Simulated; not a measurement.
# A hole started on a pair of Br atoms pulled together in CsBr (Fm-3m)

Question: is an added hole in CsBr (Fm-3m) a free carrier or a small polaron? The trial puts it on a pair of Br atoms pulled together. The model is a cell of 128 host atoms; several levels of theory are compared, with their cost.

Main program and level: unnamed code; plane-wave PAW DFT, HSE06; relaxation of all atoms of a supercell at fixed charge in a uniform background.

In doubt: the hybrid run may have settled on a false gap or state (step 2), so the values of those runs are not to be relied on; a hybrid run on one k-point (step 2), which bears on gaps, levels and energies.

### 1. Starting point

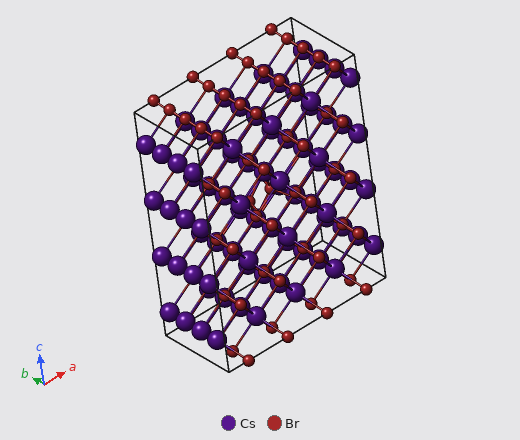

The cell as given, slightly off an axis (caesium purple, bromine red). Some periodic images of atoms are drawn too.

The cell holds 128 atoms: 64 Cs and 64 Br. Its edges and angles: a = 20.351 Å, b = 20.351 Å, c = 20.351 Å, α = 60.0°, β = 60.0°, γ = 60.0°. It derives from CsBr (space group Fm-3m). Nearest the centre at fractional (0.250, 0.625, 0.375): Br20 at 1.40 Å, Br52 at 1.40 Å, Cs53 at 2.54 Å, Cs59 at 2.54 Å, Br44 at 4.41 Å, Br28 at 4.41 Å, Br22 at 4.41 Å, Cs29 at 4.41 Å. The cell carries charge +1.

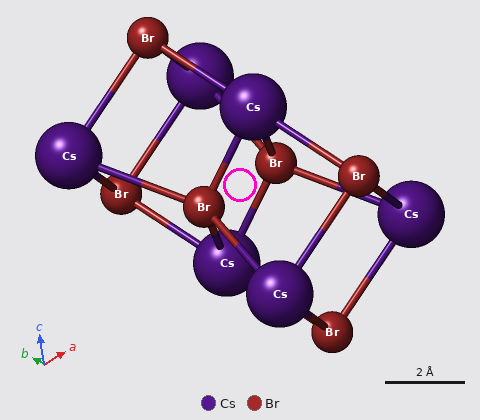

The atoms within 5 Å of the centre. A ring marks the centre wherever it is empty.

Known beforehand: the electronic dielectric constant, 2.65, and the static one, 5.78, computed on the host (DFPT, PBEsol).

The cell's shortest repeat is 20.4 Å.

The centre named in tables marks the trial (a pair of Br atoms pulled together), and distances without another origin count from it. The distances above are those of the displaced start.

### 2. Relaxation with the hole, HSE06

A share of exact exchange removes much of the self-interaction that would spread the carrier over the cell. The share of exact exchange was chosen, not fitted; 1/ε∞ of the host is 0.38. A carrier doesn't trap itself from the perfect lattice, where equivalent sites compete, so the atoms around the trial site start displaced and the spin starts there. The total moment is locked to that of one carrier.

Input file qp1_M1_trap.hrelax/input.yaml:

```yaml
crystal:
  lattice:
    - [0.0, 14.39053461, 14.39053461]
    - [14.39053461, 0.0, 14.39053461]
    - [14.39053461, 14.39053461, 0.0]
  atoms:
    - { symbol: Cs, position: [0.0, 0.0, 0.0] }
    - { symbol: Br, position: [0.125, 0.125, 0.125] }
    - { symbol: Cs, position: [0.0, 0.0, 0.25] }
[... 8 atom lines left out ...]
    - { symbol: Br, position: [0.125, 0.375, 0.375] }
[... 1 atom line left out ...]
    - { symbol: Br, position: [0.125, 0.375, 0.625] }
[... 3 atom lines left out ...]
    - { symbol: Br, position: [0.125, 0.625, 0.125] }
[... 1 atom line left out ...]
    - { symbol: Br, position: [0.181426, 0.625, 0.375], spin: 0.5 }
    - { symbol: Cs, position: [0.0, 0.5, 0.5] }
    - { symbol: Br, position: [0.125, 0.625, 0.625] }
    - { symbol: Cs, position: [0.0, 0.5, 0.75] }
[... 2 atom lines left out ...]
    - { symbol: Br, position: [0.125, 0.875, 0.125] }
    - { symbol: Cs, position: [0.0, 0.75, 0.25] }
    - { symbol: Br, position: [0.125, 0.875, 0.375] }
    - { symbol: Cs, position: [0.0, 0.75, 0.5] }
[... 1 atom line left out ...]
    - { symbol: Cs, position: [0.0, 0.75, 0.75] }
[... 3 atom lines left out ...]
    - { symbol: Cs, position: [0.25, 0.0, 0.25] }
[... 6 atom lines left out ...]
    - { symbol: Br, position: [0.375, 0.375, 0.125] }
[... 1 atom line left out ...]
    - { symbol: Br, position: [0.375, 0.375, 0.375] }
    - { symbol: Cs, position: [0.25, 0.25, 0.5] }
    - { symbol: Br, position: [0.375, 0.375, 0.625] }
    - { symbol: Cs, position: [0.25, 0.25, 0.75] }
[... 2 atom lines left out ...]
    - { symbol: Br, position: [0.375, 0.625, 0.125] }
    - { symbol: Cs, position: [0.25, 0.5, 0.25] }
    - { symbol: Br, position: [0.318574, 0.625, 0.375], spin: 0.5 }
    - { symbol: Cs, position: [0.25, 0.5, 0.5] }
    - { symbol: Br, position: [0.375, 0.625, 0.625] }
    - { symbol: Cs, position: [0.25, 0.5, 0.75] }
[... 1 atom line left out ...]
    - { symbol: Cs, position: [0.25, 0.75, 0.0] }
    - { symbol: Br, position: [0.375, 0.875, 0.125] }
    - { symbol: Cs, position: [0.25, 0.75, 0.25] }
    - { symbol: Br, position: [0.375, 0.875, 0.375] }
    - { symbol: Cs, position: [0.25, 0.75, 0.5] }
[... 12 atom lines left out ...]
    - { symbol: Br, position: [0.625, 0.375, 0.125] }
    - { symbol: Cs, position: [0.5, 0.25, 0.25] }
    - { symbol: Br, position: [0.625, 0.375, 0.375] }
    - { symbol: Cs, position: [0.5, 0.25, 0.5] }
[... 3 atom lines left out ...]
    - { symbol: Cs, position: [0.5, 0.5, 0.0] }
    - { symbol: Br, position: [0.625, 0.625, 0.125] }
    - { symbol: Cs, position: [0.5, 0.5, 0.25] }
    - { symbol: Br, position: [0.625, 0.625, 0.375] }
    - { symbol: Cs, position: [0.5, 0.5, 0.5] }
[... 3 atom lines left out ...]
    - { symbol: Cs, position: [0.5, 0.75, 0.0] }
[... 1 atom line left out ...]
    - { symbol: Cs, position: [0.5, 0.75, 0.25] }
[... 24 atom lines left out ...]
    - { symbol: Br, position: [0.875, 0.625, 0.375] }
[... 1 atom line left out ...]
    - { symbol: Br, position: [0.875, 0.625, 0.625] }
[... 5 atom lines left out ...]
    - { symbol: Br, position: [0.875, 0.875, 0.375] }
[... 1 atom line left out ...]
    - { symbol: Br, position: [0.875, 0.875, 0.625] }
[... 1 atom line left out ...]
    - { symbol: Br, position: [0.875, 0.875, 0.875] }
  host:
    repeats: [4, 4, 4]
    atoms:
      - { symbol: Cs, position: [0.0, 0.0, 0.0] }
      - { symbol: Br, position: [0.5, 0.5, 0.5] }
total_charge: 1
basis:
  ecutwfc: 420
  xc_grid: 2
hamiltonian:
  xc: hse06
kpoints:
  mp_grid: { grid: [1, 1, 1] }
magnetization:
  spin_polarized: true
  initial_magnetization: 1
  spin_locking: { lock_magnetization: hard }
scf:
  occupations: { method: fixed }
  max_iter: 80
output:
  forces: true
  charged_corrections:
    epsilon: 2.65
    static_epsilon: 5.78
    defect_position: [0.25, 0.625, 0.375]
relax:
  f_tol: 0.03
  max_steps: 45
  random_displacement: { amplitude: 0.02, seed: 4702 }
checkpoint:
  write: "../qp1_M1_trap.hrelax.run"
  compress: false
  write_wavefunctions: true
  write_every: 100000
```

Command:

```sh
dft run input.yaml --threads 32 --pin off --max-ram 131891MiB --backend cuda --events-out ev --progress --plain --runs-dir out
```

Numbers of over 12 decimals in the logs are rounded to 6 here.

The log of the run:

```text
[... repeated set-up lines and file paths are left out, and long positions are rounded to six places ...]
Engine: dft, aarch64-unknown-linux-gnu
Pseudopotentials: kind: paw
Pseudopotential: Cs, paw, valence charge 9, recommended cutoff 420 eV (normal), Cs.paw
Pseudopotential: Br, paw, valence charge 7, recommended cutoff 420 eV (normal), Br.paw
Functional definition: HSE06
  parameter a = 0.25
  parameter omega = 0.11/bohr
  exchange = pbe_x - a*pbe_x_sr(omega) + a*exact_x_sr(omega)
  correlation = pbe_c
davidson cushion auto → on  (no smearing: the cushion is to keep the highest requested band from converging to the state above it; pin scf.eigensolver.cushion to override)
[...]
Crystal: 128 atoms, lattice volume = 5960.199 Å³
Basis set: ecut = 420 eV, 116125 PW (Γ), exchange–correlation on 288×288×288 points (8 copies of the dense FFT grid, shifted against one another)
Bands: 640, of which v1, the nominal top of the filled ones, is band 512 counted from 1 (511 counted from 0)
Symmetry: 1 space group operations
k-points: 1
Non-local potential: Cs, projectors of the file, l = 0: 3, l = 1: 2, l = 2: 2, l = 3: 2
Non-local potential: Br, projectors of the file, l = 0: 2, l = 1: 2, l = 2: 2
PAW form: soft (Blöchl's): semilocal exchange-correlation on the pseudo side does not see the compensation charge
PAW frozen core: Cs, regenerated for the run's functional, and the local potential with it (the file was generated under x = pbe(κ = 0.804, μ = 0.219515), c = pbe(β = 0.066725))
PAW frozen core: Br, regenerated for the run's functional, and the local potential with it (the file was generated under x = pbe(κ = 0.804, μ = 0.219515), c = pbe(β = 0.066725))
PAW one-centre angular grid: Cs, 194 points (default); XC on 96 Gauss nodes
PAW one-centre angular grid: Br, 110 points (default); XC on 64 Gauss nodes
Initial density: superposition of atomic densities (chi_scale 0.1, normalization cell, long waves kept (reshape's long-wave potential 0.08 eV rms))
Starting moments: Σ|m| = 1 μB on 2 of 128 sites
Initial wavefunctions: pseudopotential atomic-orbital guess
[...]
Functional: x = pbe(κ = 0.804, μ = 0.219515), c = pbe(β = 0.066725), warm-up for x = pbe(κ = 0.804, μ = 0.219515) + 0.25 (exact − pbe) at short range (hse, ω = 0.207870 Å⁻¹), c = pbe(β = 0.066725); [...]
iter 1 solved again at ethr=7.85e-3 eV; its pass at ethr=1.00e-1 eV (dr2=8.03e1 eV) is discarded
SCF iter   1: F=—  HF=-541311.401978 eV  |Δ(HF+E_count)|=         —  Δρ=1.23e-2 (↑1.22e-2 ↓1.23e-2)  dr2=8.18e1  dr2_m=4.96e-2  M=1.000 μB ∫|m|=1.076 μB  Hψ=8956  reapply=1
preconditioner: auto → none  [insulator: Δε(μ)=1.247 eV  Ē_g=10.481 eV  n_scr=868 (ndim 8)  ℏωp=14.4 eV  f_vac=0.000]
SCF iter   2: F=—  HF=-541283.521966 eV  |Δ(HF+E_count)|=    2.79e1  Δρ=5.46e-3 (↑5.23e-3 ↓5.46e-3)  dr2=1.49e1  dr2_m=3.41e-2  M=1.000 μB ∫|m|=1.199 μB  Hψ=3160
[...]
SCF iter  39: F=-541281.212943 eV  HF=-541281.212943 eV  |Δ(HF+E_count)|=   8.80e-8  Δρ=4.16e-7 (↑1.90e-7 ↓4.16e-7)  dr2=2.95e-8  dr2_m=3.69e-9  M=1.000 μB ∫|m|=1.085 μB  Hψ=2831
SCF 1 converged in 39 iterations: F = -541281.212943 eV  dr2 = 2.95e-8
  greatest PAW one-centre occupation: 0.927 electrons in one spin orbital (limit 2), on the Cs atom at site 58 (counted from 0), in its partial waves of l = 0
the semilocal start has a gap of 0.005 eV: under exact exchange another state, often on complex orbitals, can lie lower than the one that it leads to. A single point with scf.lower_state_search: full and scf.eigensolver.gamma_real: false can look for it
[...]
Starting moments: Σ|m| = 1 μB on 2 of 128 sites; this step starts from the density that it was given
[...]
Exchange kernel: α = 0.2500, screened, ω = 0.2079 Å⁻¹, Wigner–Seitz truncation, v(0) = 1044.5307 eV·Å³, q-mesh 1×1×1, nearest image of the exchange supercell L = 20.35 Å, pair-density grid 72×72×72, without the augmentation charges, whose exchange is taken in [...]
Frozen-core exchange: fock
[...]
hybrid outer 1: dexx = +2.060e-1 eV, tail = 3.16e-4 eV
[...]
hybrid outer 2: dexx = +3.865e-6 eV, tail = 2.06e-7 eV, Δε = 5.97e-3 eV (about 1.58e-4 eV left of the loop's levels), ΔF = 5.51e-3 eV/Å (tail 9.47e-4)
[...]
hybrid outer 1: dexx = +3.318e0 eV, tail = 2.26e-3 eV
[...]
hybrid outer 2: dexx = +3.501e-5 eV, tail = 1.24e-5 eV, Δε = 1.68e-2 eV (about 1.54e-3 eV left of the loop's levels), ΔF = 1.12e-1 eV/Å (tail 2.76e-2)
[...]
SCF 6 converged in 7 iterations: F = -541729.385827 eV  dr2 = 5.30e-6
[...]
SCF 7 converged in 3 iterations: F = -541729.368099 eV  dr2 = 7.80e-6
[...]
relax step   3: F+E_penalty+E_count = -541729.36810089 eV  Δ(F+E_penalty+E_count) = -5.684e-1 eV  max|allowed force component| = 4.847e-1 eV/Å  Δτ_max = 0.1970 Å  (10 SCF iters, dr2 threshold 1.00e-4 eV, accepted)
[... the SCF cycles and remarks between the steps are left out from here to the last step ...]
relax step   4: F+E_penalty+E_count = -541729.54608898 eV  Δ(F+E_penalty+E_count) = -1.780e-1 eV  max|allowed force component| = 3.303e-1 eV/Å  Δτ_max = 0.2000 Å  (11 SCF iters, dr2 threshold 3.35e-5 eV, accepted)
relax step   5: F+E_penalty+E_count = -541729.63094485 eV  Δ(F+E_penalty+E_count) = -8.486e-2 eV  max|allowed force component| = 1.891e-1 eV/Å  Δτ_max = 0.0795 Å  (10 SCF iters, dr2 threshold 1.55e-5 eV, accepted)
[...]
hybrid outer 1: dexx = +4.266e-1 eV, tail = 1.64e-4 eV
[...]
hybrid outer 2: dexx = +3.999e-6 eV, tail = 1.17e-6 eV, Δε = 1.89e-3 eV (about 1.54e-4 eV left of the loop's levels), ΔF = 2.72e-2 eV/Å (tail 7.27e-3)
[...]
hybrid outer 1: dexx = +4.097e-1 eV, tail = 1.55e-4 eV
[...]
SCF iter   1: F=—  HF=-541729.644774 eV  |Δ(HF+E_count)|=         —  Δρ=4.30e-6 (↑4.30e-6 ↓4.15e-6)  dr2=5.03e-6  dr2_m=4.77e-8  M=1.000 μB ∫|m|=1.116 μB  Hψ=3184
SCF iter   2: F=—  HF=-541729.644778 eV  |Δ(HF+E_count)|=   3.75e-6  Δρ=3.35e-6 (↑3.35e-6 ↓3.23e-6)  dr2=2.70e-6  dr2_m=3.00e-8  M=1.000 μB ∫|m|=1.116 μB  Hψ=4872
SCF iter   3: F=—  HF=-541729.644778 eV  |Δ(HF+E_count)|=   4.17e-7  Δρ=1.37e-6 (↑1.25e-6 ↓1.37e-6)  dr2=1.09e-6  dr2_m=4.58e-9  M=1.000 μB ∫|m|=1.116 μB  Hψ=3998
SCF iter   4: F=-541729.644778 eV  HF=-541729.644778 eV  |Δ(HF+E_count)|=   4.38e-7  Δρ=5.82e-7 (↑5.82e-7 ↓5.70e-7)  dr2=8.48e-8  dr2_m=1.36e-9  M=1.000 μB ∫|m|=1.116 μB  Hψ=3411
SCF 16 converged in 4 iterations: F = -541729.644778 eV  dr2 = 8.48e-8
[...]
hybrid outer 2: dexx = +3.453e-6 eV, tail = 2.05e-7 eV, Δε = 1.45e-3 eV (about 5.13e-5 eV left of the loop's levels), ΔF = 1.52e-2 eV/Å (tail 2.85e-3)
[...]
relax step   7: F+E_penalty+E_count = -541729.64477835 eV  Δ(F+E_penalty+E_count) = -1.106e-3 eV  max|allowed force component| = 1.900e-2 eV/Å  Δτ_max = 0.0219 Å  (10 SCF iters, accepted)
hybrid SCF converged: 2 outer / 10 inner (+0 warm-up), last move |dexx| = 3.45e-6 eV, tail = 2.05e-7 eV
Magnetization: 1.0000 μB (512.0000 up, 511.0000 down)
Absolute magnetization: 1.0995 μB (∫|ρ↑−ρ↓|, with the PAW one-centre terms)
Spin contamination: 0.0041 ħ² per cell (⟨S²⟩ above its minimum at these occupations)
Per-site moments (μB) at R_I (Å): [(2.781013028804378e-6, 1.446443), (-3.176659676120026e-7, 1.478295), (-1.6165763066391295e-6, 1.474230), [... 6 left out ...]
Free energy (F): -541729.644778 eV
Harris-Foulkes:  -541729.644778 eV  (|F-HF|=4.33e-8)
Internal energy: -541729.644778 eV  (E = F + TS)
E sigma→0 (E₀):  -541729.644778 eV
Fermi energy:    0.662695 (↑ 0.662674, ↓ 0.662695) eV
--- Per-component energies (eV) ---
  E_band       = -6231.954074
  E_kinetic    = 17709.921719
  E_local      = -32374.478825  (includes V_loc(G=0)·N_el)
  E_nonlocal   = 6407.050533
  E_hartree    = 10104.238455
  E_xc         = -22338.412899
  E_vxc        = -11897.209810  (∫ρ·V_xc dr)
  E_exx        = -1887.712570  (= α·E_x^exact, valence–valence)
  E_paw        = -472415.563513  (= ΣΔE_a)
  E_vpaw       = -2510.291868  (= ΣTr[D̂ρ^β])
  E_aug_tail   = -0.000095  (compensation charges beyond the density's cutoff)
  E_ewald      = -46901.342405
  E_core_change = -33.345183  (= ΣΔE_core)
  E_smearing   = -0.000000  (= −TS)
  E_closure    = 0.000004  (closes the sum)
  E_deformation_potential = 9.641222  (in the stress; not in F)
  Σ components = -541729.644778   (vs F -541729.644778, Δ=-1.16e-10)
--- Forces (eV/Å), atoms counted from 1 ---
  atom   1  Cs     0.00044673    -0.00855087    -0.00215640
  atom   2  Br    -0.00223240     0.00197517    -0.00199788
  [... 4 atoms left out ...]
  [... 122 more lines of this table ...]
  max |Σ_I F_I| component: 5.74e-5 eV/Å
--- Charged-cell corrections in eV (Makov–Payne, q = +1.000 e, ε = 5.780) ---
  F (periodic)     = -541729.644778  (uncorrected; the corrections below are reported, never added to it)
  E_corr1          = +0.198433  (monopole, q²α_M/2εL)
  F Makov-Payne    = -541729.446346  (F + E_corr1; no measured alignment; for a localised charge, not one spread in a band: unchecked)
  no potential alignment in this run, which stands beside a crystal: run the host's input off dft write-host-input, and read the two finished runs by dft place-levels (neither reads a slab, a wire or a sheet, whose cell leaves a vacuum)
--- Band table (eV) ---
  k-point 0 ↑: bands = ["-20.1521", "-20.1513", "-20.1486", "-20.1481", "-20.0887", "-20.0847", "-20.0530", "-20.0525", "-20.0453", [... rest cut ...]
  k-point 0 ↓: bands = ["-20.1512", "-20.1504", "-20.1476", "-20.1471", "-20.0892", "-20.0856", "-20.0525", "-20.0521", "-20.0448", [... rest cut ...]
  guard bands above this table: 59 of the run's 640 bands. The solve was not asked for them (output.publish_guard_bands: true or output.eigenvalues: true publishes all)
--- Relaxed structure (7 steps of the walk, 7 accepted, 0 SCFs on fresh bases) ---
  F+E_penalty+E_count = -541729.64477835 eV   max|allowed force component| = 1.900e-2 eV/Å
  atoms:
    - { symbol: Cs, position: [-0.006262, 0.004186, -0.004235] }
    - { symbol: Br, position: [0.125541, 0.125131, 0.123771] }
    [... 4 atoms left out ...]
  [... 122 more lines of this table ...]
```

The job ended after 3.9 min (1 × NVIDIA GB200 with 32 threads of Arm Neoverse V2, shared host; peak memory 7.4 GiB).

Step by step:

```
step  energy less that of the first step (eV)  largest force component (eV/Å)
   1                                   0.0000                          2.8237
   2                                  -1.2883                          1.2844
   3                                  -1.8567                          0.4847
   4                                  -2.0347                          0.3303
   5                                  -2.1196                          0.1891
   6                                  -2.1323                          0.0662
   7                                  -2.1334                          0.0190
```

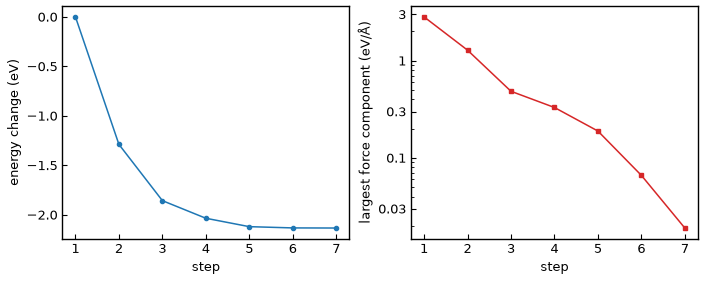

Energy and largest force along the relaxation.

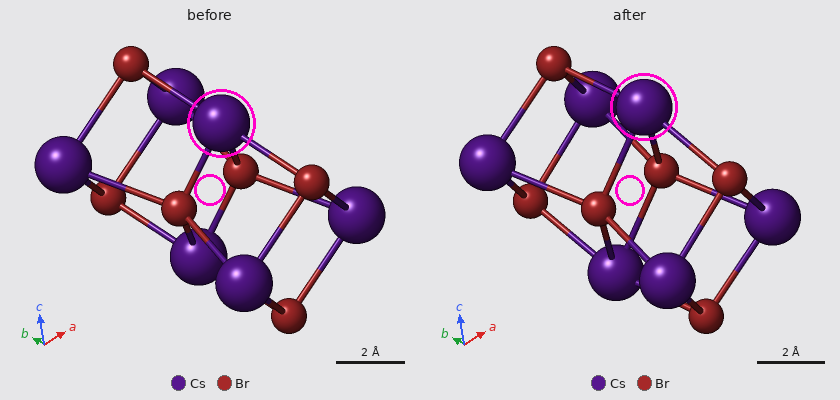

Before and after: the atoms that start within 5 Å of the centre. Cs53, which moves most, is ringed if it is among them. A ring with no atom in it marks the empty centre.

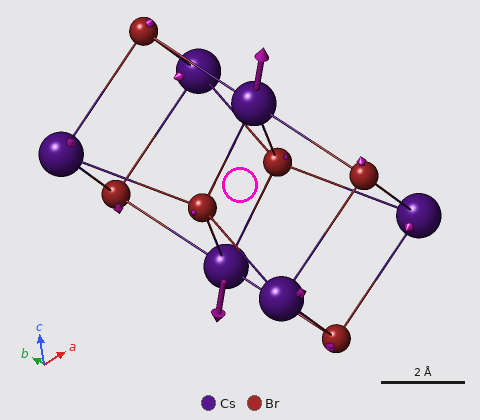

Displacements in the relaxation from the typed sites near the centre, exaggerated, the mean shift taken out; the longest in the cell stands for 0.65 Å. A ring marks the centre wherever it is empty.

The atoms that moved most (Å, from the sites as typed, ahead of the random displacement, the mean shift of all atoms taken out):

```
atom      dx      dy      dz  length
Cs53  -0.002   0.462  -0.461   0.653
Cs59  -0.001  -0.461   0.461   0.652
Br46   0.000   0.245  -0.013   0.246
Br58   0.001  -0.013   0.245   0.245
Br14   0.000   0.012  -0.245   0.245
Br26   0.000  -0.244   0.012   0.244
Cs15   0.000  -0.029  -0.153   0.156
Cs65   0.000   0.029   0.153   0.156
```

The moves above count from the input, in which the atoms at the trial site were already displaced.

The atoms nearest to the centre after the run:

```
atom  distance (Å)
Br20         1.442
Br52         1.445
Cs59         3.194
Cs53         3.199
Cs83         4.363
Cs51         4.363
Cs61         4.364
Cs29         4.364
```

Largest moments: 0.40 μB on Br20, 0.40 μB on Br52 and 0.00 μB on Cs27. The sizes of the moments in the atoms' spheres add to about 0.8 μB, shared by 2.0 atoms in effect, 99 % of it within 3.2 Å of the largest: the carrier is localised at or next to the trial site.

### 3. The states that it is compared with

Its energy has a meaning only beside the cell without the carrier and the carrier left in the undistorted cell, under the same functional.

Times on 1 × NVIDIA GB200 with 32 threads of Arm Neoverse V2, shared host:

```
charge        start                          kind  largest moment on one atom (μB)  time
     0  ideal sites                    relaxation                                -  25 s
    +1  ideal sites  single point, state in doubt                             0.01  67 s
```

Distances from Br20, which holds the largest moment, without and with the hole:

```
atom  without (Å)  with (Å)  change (Å)
Br52         5.09      2.89       -2.20
Cs59         3.60      3.51       -0.09
Cs53         3.60      3.51       -0.09
Cs51         3.60      3.76        0.16
Cs27         3.60      4.48        0.88
Cs21         3.60      4.48        0.88
Cs29         3.60      3.76        0.16
```

The hole binds Br20 and Br52 into a pair, 5.09 Å apart without it and 2.89 Å with it.

(Part 1 of 2 ends here.)

[Logs are printed without paths, hosts, clocks, repeated set-up lines and the standing remarks that a program may print on its own settings, such as how far it seeks lower states.]

[Hosts, paths, dates, database ids (printed as entryN), source tags and the programs' standing remarks are cut or masked in the printed files.]

[For some hosts the program warned that the k-mesh of the response run may be too coarse for force constants and the static dielectric constant; such warnings are not shown here.]
